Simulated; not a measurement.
# Relaxation around Au on the Sr site in SrO

Au on the Sr site in SrO, a crystal with space group Fm3̄m: neutral, in a supercell of 54 atoms whose total spin moment was set to 1 μB. The atoms were relaxed with r²SCAN.

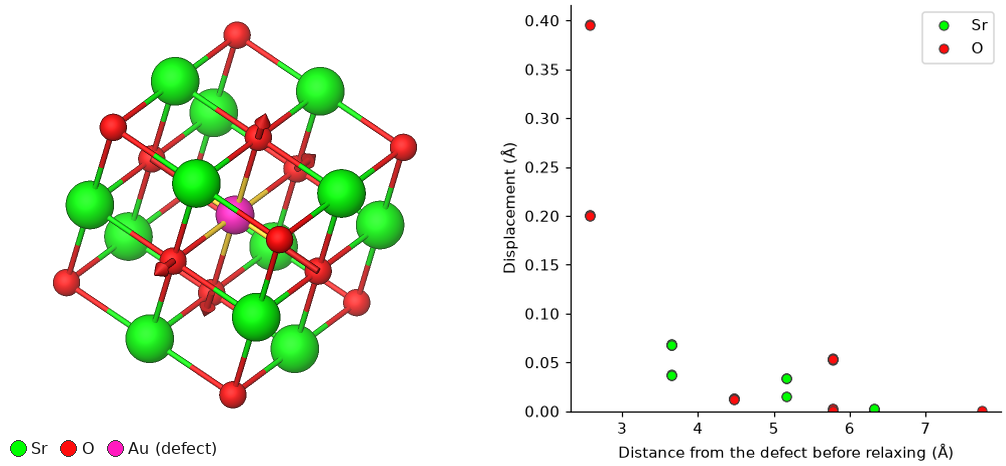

Left: the surroundings of the defect before relaxing, with arrows 4 times as long as the displacements. Right: how far each other atom moves.

The nearest neighbours of the Au atom are six O. Some of them move toward it and others away: O from 2.58 Å to 2.18–2.78 Å. The largest displacement of another atom is 0.40 Å; beyond 5.5 Å, half the shortest distance between a defect and its periodic image, no atom moves by more than 0.06 Å.

Cost of the run (relaxation of atoms, r2SCAN, spin-polarised, Sr26AuO27, 54 atoms, k-mesh 1×1×1, cutoff 500 eV): 12 min of wall time on 4 threads of Arm Neoverse V2, shared host.
